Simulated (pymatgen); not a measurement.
# CaTi₄Cu₃O₁₂ seen with X-rays and with neutrons

CaTi₄Cu₃O₁₂ (space group Im3̄, No. 204), with a = 7.391 Å. The two patterns below are simulations from the same structure, for Mo Kα radiation (0.7107 Å) and neutrons of 1.594 Å (without magnetic scattering). The axis Q = 4π sin θ/λ doesn’t depend on the wavelength, so lines of the same planes stand at the same place.

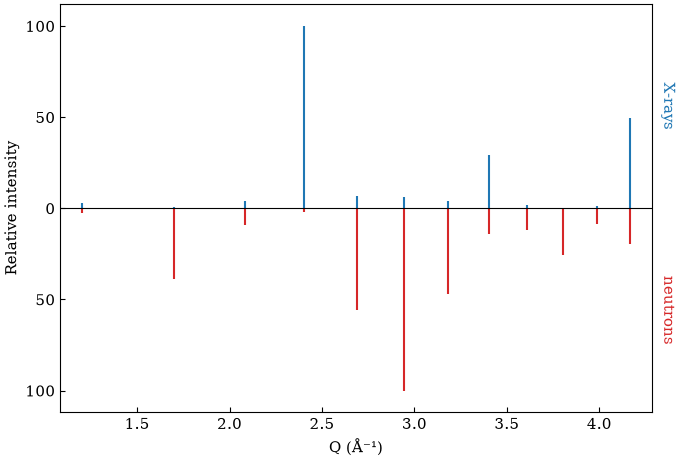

In the range that both cover, (220) (d = 2.613 Å) is the strongest line with X-rays and (222) (d = 2.134 Å) with neutrons. (222) goes from 6 % with X-rays to 100 % with neutrons. (220) goes from 100 % with X-rays to 2 % with neutrons. X-rays scatter from electrons, so Cu with 29 of them outweighs O with 8, and the atoms' scattering falls off towards high Q. Neutrons scatter from nuclei, without such a fall-off, and with scattering lengths that have nothing to do with the number of electrons: 7.7 fm for Cu, −3.4 fm for Ti, 4.7 fm for Ca and 5.8 fm for O. The negative sign of Ti means a phase opposite to that of the other nuclei. The X-ray pattern was computed with B factors of 0.9 to 1.3 Å², the neutron pattern with the atoms at rest. Both patterns are scaled to their strongest line in the range shown; lines under about 1 % are missing.

Measured cost of the runs behind these results (pymatgen, CaTi4Cu3O12), all on 1 thread of Arm Neoverse V2, shared host:

| run | wall time |
| --- | --- |
| X-ray powder pattern | 1.2 s |
| neutron powder pattern | 1.2 s |
